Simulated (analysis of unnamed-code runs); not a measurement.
# Charge states of V_F in LiF

An F vacancy (V_F) in LiF (Fm3̄m), in a supercell of 64 atoms. The total energies were computed with PBEsol. Formation energies are given with chemical potentials of the pure elements. For F this is the F-rich limit, where the defect costs the most; under Li-rich conditions every energy is 5.91 eV lower. The solid line is the lowest formation energy, dotted lines continue each charge state, and the slope is the charge.

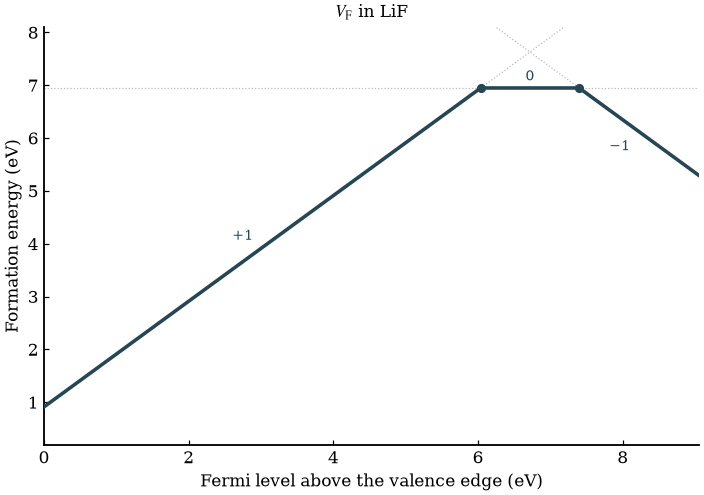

From the valence edge to the conduction edge the lowest charge state goes +1 → 0 → −1. The transition levels are ε(+1/0) = 6.04 eV and ε(0/−1) = 7.40 eV above the valence edge.

Charge states from +1 to −1 were run. Charged states carry corrections for the periodic images and the potential's zero, of up to 0.45 eV. PBEsol gives a gap of 9.06 eV, probably less than the measured one, and it can misplace deep levels by an eV or more.

Measured cost of this study's runs, whether or not they are used above, on shared hosts:

| program | run | level | formula | atoms | charge | k-mesh | cutoff | hardware | runs | wall time |
| --- | --- | --- | --- | --- | --- | --- | --- | --- | --- | --- |
| unnamed code | SCF | PBEsol | LiF | 64 | 0 | 1×1×1 | 420 eV | 1 thread of Arm Neoverse V2 | 2 | 8.8 to 12 s each |
| unnamed code | SCF | PBEsol | LiF | 64 | 0 | 2×2×2 | 420 eV | 1 thread of Arm Neoverse V2 | 2 | 59 to 67 s each |
| unnamed code | relaxation of atoms | PBEsol | LiF | 64 | 0 | 1×1×1 | 420 eV | 4 threads of Arm Neoverse V2 | 1 | 3.3 s |
| unnamed code | relaxation of atoms | PBEsol | Li32F31 | 63 | -1 | 1×1×1 | 420 eV | 1 thread of Arm Neoverse V2 | 1 | 21 s |
| unnamed code | relaxation of atoms | PBEsol, spin-polarised | Li32F31 | 63 | 0 | 1×1×1 | 420 eV | 1 thread of Arm Neoverse V2 | 1 | 25 s |
| unnamed code | relaxation of atoms | PBEsol | Li32F31 | 63 | +1 | 1×1×1 | 420 eV | 1 thread of Arm Neoverse V2 | 1 | 24 s |
